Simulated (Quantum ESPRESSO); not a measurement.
# Which axis? Three views of PrCo₅

PrCo₅ in the hexagonal space group P6/mmm, with a = 4.989 Å and c = 3.910 Å. This is the relaxed structure, by PBE with D3(BJ) dispersion in Quantum ESPRESSO.

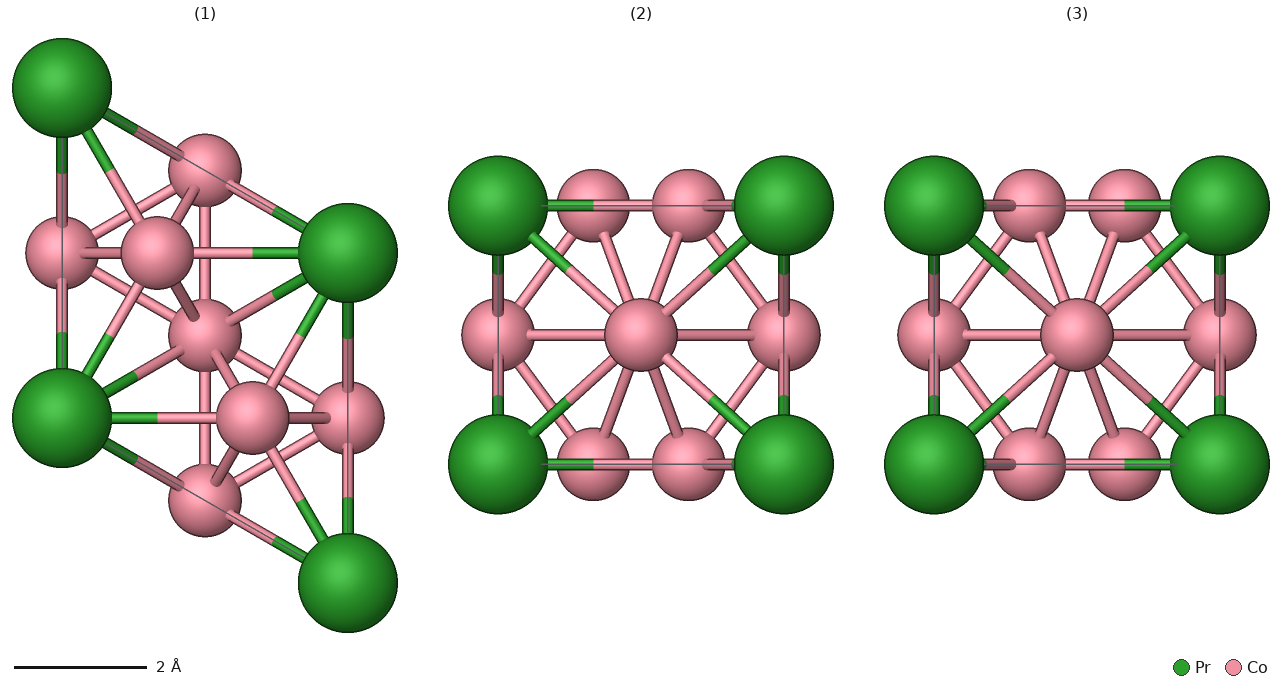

**Which panel looks down c?** Panel (1). Down c the outline of a hexagonal cell is a rhombus with angles of 60° and 120°, 4.99 Å on a side. The other two show rectangles of 4.32 by 3.91 Å, since a and b make an angle of 120° and so one of them is seen foreshortened.

Atoms that lie behind one another merge in such a view: the 17 balls drawn show at 11 places down a, 11 places down b and 11 places down c.

The run (Quantum ESPRESSO's pw.x, cell relaxation, PBE+D3(BJ), spin-polarised, PrCo5, 6 atoms, k-mesh 6×6×6, cutoff 1306.1 eV) took 19 min on 4 MPI ranks of Arm Neoverse V2, shared host.

[This study's Quantum ESPRESSO runs used version 7.5.]
